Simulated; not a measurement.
**AlN: convergence and level of theory in optics**

Aim: to see which settings the spectrum of AlN depends on, and what each costs. The cell comes from an older database entry, whose edges can differ from later determinations, mostly by under a per cent.

Program: an electronic-structure code. Level of theory: DFT, PBE, plane-wave PAW, default files, scalar-relativistic, independent-particle optical response without local fields. Results are calculated unless marked as measured.

The database entry behind the starting cell differs from later determinations by our own check (inner coordinate u about 0.002 short), so it need not match the best structure at ambient conditions.

## Step 1: Set-up

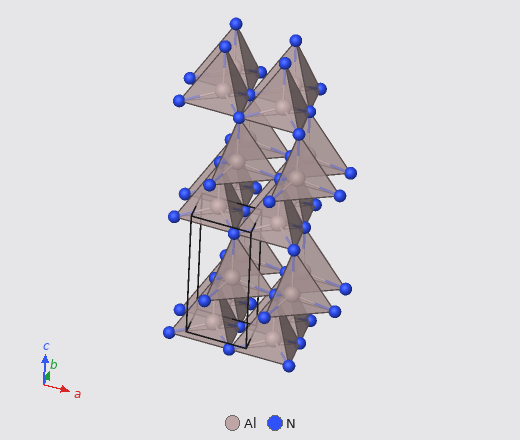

Start, viewed slightly off an axis; aluminium light grey, nitrogen blue. 2×2×2 cells are drawn. Some periodic images of atoms are drawn too.

## Step 2: Spectrum

With the density converged, the vertical transitions are summed over the zone.

Contents of input.yaml:

```yaml
crystal:
  lattice:
    - [3.113, 0.0, 0.0]
    - [-1.5565, 2.695937082, 0.0]
    - [0.0, 0.0, 4.981]
  atoms:
    - { symbol: Al, position: [0.6666666667, 0.3333333333, 0.5] }
    - { symbol: Al, position: [0.3333333333, 0.6666666667, 0.0] }
    - { symbol: "N", position: [0.6666666667, 0.3333333333, 0.88] }
    - { symbol: "N", position: [0.3333333333, 0.6666666667, 0.38] }
kpoints:
  mp_grid: { grid: [8, 8, 5] }
scf:
  occupations: { method: fixed }
hamiltonian:
  xc: pbe
  pseudopotentials: { kind: paw }
output:
  optics:
    e_range: [0, 22]
    de: 0.05
    sigma: 0.2
    nscf_kmesh: { grid: [12, 12, 7] }
    bands: { spectra_wanted_up_to: 22 }
```

Run with:

```console
dft run input.yaml --threads 4 --pin off --max-ram 8192MiB --backend cpu --events-out ev --progress --plain --runs-dir out
```

Numbers of over 12 decimals in the logs are rounded to 6 here.

Log:

```text
[...]
Crystal: 4 atoms, lattice volume = 41.803 Å³
Basis set: ecut = 420 eV, 809 PW (Γ)
Bands: 12, of which v1, the nominal top of the filled ones, is band 8 counted from 1 (7 counted from 0)
[...]
Space group: P63mc (ITA 186), of the structure as read, at distance tolerance 3.5e-5 Å
k-points: 30 of 320 (time reversal used)
[...]
preconditioner: auto → none  [insulator: Δε(μ)=4.209 eV  Ē_g=13.125 eV  n_scr=2 (ndim 8)  ℏωp=23.0 eV  f_vac=0.000  ε∞_Penn≈4.1]
[...]
SCF 1 converged in 7 iterations: F = -1848.497750 eV  dr2 = 7.17e-13
[...]
SCF converged after 7 iterations
Free energy (F): -1848.497750 eV
[...]
Fermi energy:    7.119498 eV
[...]
(head of the table of spectra)
# eps_inf(xx yy zz) = 4.590632 4.590632 4.773277
# eps_inf_bands = all
# eps_inf_summed_bands(xx yy zz) = 4.558935 4.558935 4.742107
# eps_inf_completed(xx yy zz) = 4.590632 4.590632 4.773277
# k_sum = mesh_cells
# eps2_relative_error = 0.0006
# eps_inf_relative_error = 0.0038
# f_sum_n_eff(xx yy zz) = 12.616486 12.616486 12.620626 of n_electrons = 16.000000
# f_sum_n_eff_momentum_only(xx yy zz) = 13.349755 13.349755 13.365110
# n_bands = 33
# n_bands_set_by = photon_energy
# valid_up_to_ev = 31.198475
# evaluated_top_ev = 50.700000
# all_electron_strengths = true
# band_completion = completed
# lanczos_steps = 8
# wanted_up_to_ev = 22.000000
# change_inside_cells = 0.0016 (estimated)
```

It took 15 s on 4 threads of Intel Xeon Platinum 8375C at 2.90GHz (Ice Lake), shared host; peak memory 0.73 GiB.

This step gave:

* electronic dielectric constant ε∞, mean over x, y and z (by symmetry where fewer were run): 4.652
* absorption onset, first axis (α over 10⁴ cm⁻¹, or the direct gap if that lies higher): 4.336 eV
* main peak of Im epsilon, first axis: 7.939 eV
* least direct gap on the mesh: 4.213 eV
* bands summed: 33
* spectra valid up to: 31.20 eV
* program's estimate of the k-sum error in Im epsilon: 0.06 %
* electrons in the f-sum: 12.62

The Im ε has structure finer than the step of the table below, so its rows give means over 2 eV, whole bins alone (the curve runs from 0 to 22 eV). Peaks (eV: height): E ∥ x or y 8.0: 9.49, 10.8: 6.81, 11.8: 5.77; E ∥ z 6.8: 9.90, 9.8: 7.10, 11.8: 7.19.

The Im ε by photon energy; means over each step:

```csv
photon energy (eV),E ∥ x or y,E ∥ z
2,0,0
4,0.175,0.246
6,2.78,4.59
8,7.68,6.05
10,5.02,5.66
12,5.18,5.07
14,3.02,2.71
16,1.23,1.27
18,0.546,0.539
20,0.337,0.396
```

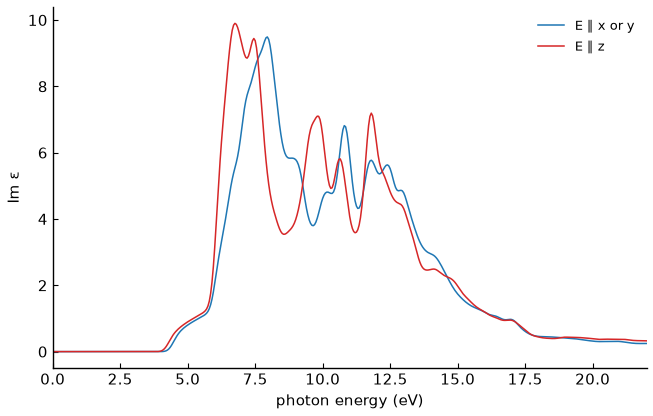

Im ε against photon energy.

## Step 3: Sum at the mesh points, 12×12×7

How good is the plain sum over mesh points?

Changes to input.yaml since step 2:

```diff
@@ -23,2 +23,3 @@
     nscf_kmesh: { grid: [12, 12, 7] }
+    kdotp_interpolation: "off"
     bands: { spectra_wanted_up_to: 22 }
```

Log:

```text
[...]
Crystal: 4 atoms, lattice volume = 41.803 Å³
Basis set: ecut = 420 eV, 809 PW (Γ)
Bands: 12, of which v1, the nominal top of the filled ones, is band 8 counted from 1 (7 counted from 0)
[...]
k-points: 30 of 320 (time reversal used)
[...]
SCF 1 converged in 7 iterations: F = -1848.497750 eV  dr2 = 7.17e-13
[...]
SCF converged after 7 iterations
Free energy (F): -1848.497750 eV
[...]
Fermi energy:    7.119498 eV
[...]
(head of the table of spectra)
# eps_inf(xx yy zz) = 4.590731 4.590731 4.773411
# eps_inf_bands = all
# eps_inf_summed_bands(xx yy zz) = 4.559035 4.559035 4.742241
# eps_inf_completed(xx yy zz) = 4.590731 4.590731 4.773411
# k_sum = mesh_points (output.optics.kdotp_interpolation: off)
# eps_inf_relative_error = 0.0047
# f_sum_n_eff(xx yy zz) = 12.617120 12.617120 12.620274 of n_electrons = 16.000000
# f_sum_n_eff_momentum_only(xx yy zz) = 13.350683 13.350683 13.365466
# n_bands = 33
# n_bands_set_by = photon_energy
# valid_up_to_ev = 31.198475
# evaluated_top_ev = 50.600000
# all_electron_strengths = true
# band_completion = completed
# lanczos_steps = 8
# wanted_up_to_ev = 22.000000
```

It took 4.7 s on 4 threads; peak memory 0.48 GiB.

The sum runs over mesh points 0.19 Å⁻¹ apart with no interpolation, so peaks are partly noise of the mesh and static values carry its error.

The Im ε, E ∥ x or y has structure finer than the step of the table below, so its rows give means over 2 eV, whole bins alone (the curve runs from 0 to 22 eV). Peaks (eV: height): base run 8.0: 9.49, 10.8: 6.81, 11.8: 5.77; sum at the mesh points, 12×12×7 8.0: 10.3, 8.6: 7.66, 10.8: 6.63, 11.8: 5.89.

The runs together, line E ∥ x or y. The Im ε, E ∥ x or y by photon energy; means over each step:

```csv
photon energy (eV),base run,"sum at the mesh points, 12×12×7"
2,0,0
4,0.175,0.171
6,2.78,2.77
8,7.68,7.78
10,5.02,4.92
12,5.18,5.21
14,3.02,3.02
16,1.23,1.21
18,0.546,0.544
20,0.337,0.338
```

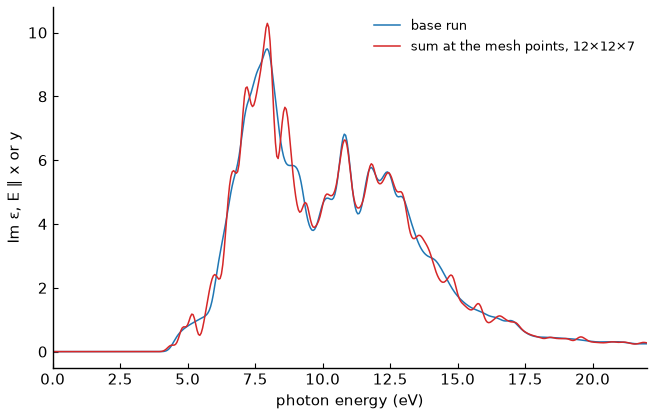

Im ε, E ∥ x or y against photon energy.

ε∞ stays at 4.65 and the least direct gap stays at 4.21 eV, in 32 % of the base run's time.

## Step 4: Norm-conserving files

Norm-conserving potentials need a higher cutoff and treat the core region otherwise than PAW, so they check the potentials.

This step: DFT, PBE, plane waves, norm-conserving files, scalar-relativistic, independent-particle optical response without local fields.

Changes to input.yaml since step 3:

```diff
@@ -16,3 +16,3 @@
   xc: pbe
-  pseudopotentials: { kind: paw }
+  pseudopotentials: { kind: nc }
 output:
@@ -23,3 +23,2 @@
     nscf_kmesh: { grid: [12, 12, 7] }
-    kdotp_interpolation: "off"
     bands: { spectra_wanted_up_to: 22 }
```

Log:

```text
[...]
Crystal: 4 atoms, lattice volume = 41.803 Å³
Basis set: ecut = 1240 eV, 4127 PW (Γ)
Bands: 12, of which v1, the nominal top of the filled ones, is band 8 counted from 1 (7 counted from 0)
[...]
k-points: 30 of 320 (time reversal used)
[...]
SCF 1 converged in 7 iterations: F = -929.125551 eV  dr2 = 4.66e-10
[...]
SCF converged after 7 iterations
Free energy (F): -929.125551 eV
[...]
Fermi energy:    7.098573 eV
[...]
(head of the table of spectra)
# eps_inf(xx yy zz) = 4.582640 4.582640 4.763913
# eps_inf_bands = all
# eps_inf_summed_bands(xx yy zz) = 4.553318 4.553318 4.735208
# eps_inf_completed(xx yy zz) = 4.582640 4.582640 4.763913
# k_sum = mesh_cells
# eps2_relative_error = 0.0007
# eps_inf_relative_error = 0.0038
# f_sum_n_eff(xx yy zz) = 12.493549 12.493549 12.506249 of n_electrons = 16.000000
# f_sum_n_eff_momentum_only(xx yy zz) = 14.227455 14.227455 14.248796
# n_bands = 33
# n_bands_set_by = photon_energy
# valid_up_to_ev = 31.233661
# evaluated_top_ev = 50.750000
# band_completion = completed
# lanczos_steps = 14
# wanted_up_to_ev = 22.000000
# change_inside_cells = 0.0015 (estimated)
```

Elapsed: 31 s, on 4 threads; peak memory 1 GiB; 2 min of CPU time.

Read-outs, printed or worked out from the files:

- electronic dielectric constant ε∞, mean over x, y and z (by symmetry where fewer were run): 4.643
- absorption onset, first axis (α over 10⁴ cm⁻¹, or the direct gap if that lies higher): 4.338 eV
- main peak of Im epsilon, first axis: 7.928 eV
- least direct gap on the mesh: 4.214 eV
- spectra valid up to: 31.23 eV
- program's estimate of the k-sum error in Im epsilon: 0.07 %
- electrons in the f-sum: 12.49

The Im ε, E ∥ x or y has structure finer than the step of the table below, so its rows give means over 2 eV, whole bins alone (the curve runs from 0 to 22 eV). Peaks (eV: height): base run 8.0: 9.49, 10.8: 6.81, 11.8: 5.77; norm-conserving files 8.0: 9.54, 10.8: 6.78, 11.8: 5.77.

The runs together, line E ∥ x or y. Im ε, E ∥ x or y against photon energy; means over each step:

```csv
photon energy (eV),base run,norm-conserving files
2,0,0
4,0.175,0.174
6,2.78,2.79
8,7.68,7.70
10,5.02,5.01
12,5.18,5.17
14,3.02,2.98
16,1.23,1.21
18,0.546,0.543
20,0.337,0.335
```

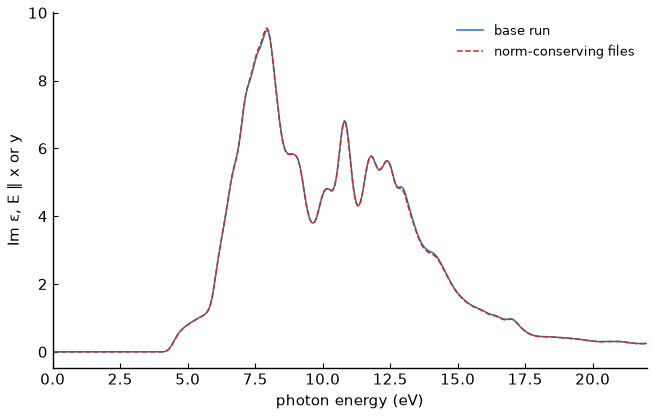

Im ε, E ∥ x or y, plotted against photon energy.

ε∞ hardly moves (4.652 to 4.643), the least direct gap stays at 4.21 eV, the onset stays at 4.34 eV and the main peak hardly moves (7.939 to 7.928 eV), at 2.1 times the base run's time.

## Step 5: Cost and result

Times are for 4 threads of Intel Xeon Platinum 8375C at 2.90GHz (Ice Lake), shared host. The runs compared:

```csv
no.,run,"electronic dielectric constant ε∞, mean over x, y and z (by symmetry where fewer were run)",least direct gap on the mesh (eV),time,memory (GiB)
1,spectrum,4.652,4.213,15 s,0.73
2,"sum at the mesh points, 12×12×7 (k not converged)",4.652,4.213,4.7 s,0.48
3,norm-conserving files,4.643,4.214,31 s,1.0
```

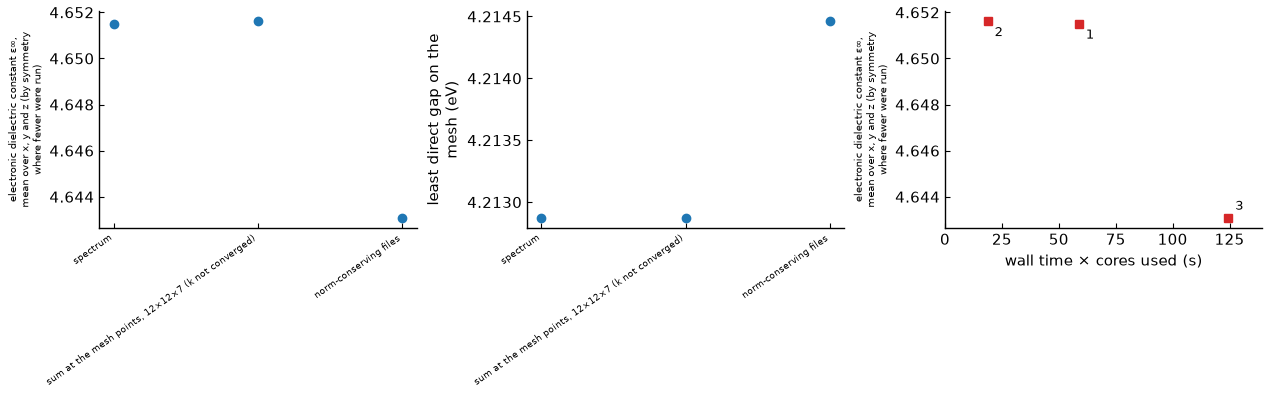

The series as plots; the last panel sets the first result against cost, with the runs numbered as in the table.

## Step 6: Results

| Item | Value |
| --- | --- |
| electronic dielectric constant ε∞, mean over x, y and z (by symmetry where fewer were run) (independent particles) | 4.65 |
| absorption onset, first axis (α over 10⁴ cm⁻¹, or the direct gap if that lies higher) | 4.34 eV |
| main peak of Im epsilon, first axis | 7.94 eV |

In words: ε∞ changes by under 1 % in “norm-conserving files” and “sum at the mesh points, 12×12×7”. The absorption coefficient passes 10⁴ cm⁻¹ at 4.34 eV, in the ultraviolet, so the visible is passed. Excitons and phonon-assisted transitions are missing, and so are local fields; PBE gaps are as a rule too small, which pulls the onset down and ε∞ up. In the base run ε includes the program's bounded estimate of what the bands above those summed add.

[Logs are printed without paths, hosts, clocks, repeated set-up lines and the standing remarks that a program may print on its own settings, such as how far it seeks lower states.]

[Hosts, paths, dates, database ids (printed as entryN), source tags and the programs' standing remarks are cut or masked in the printed files.]
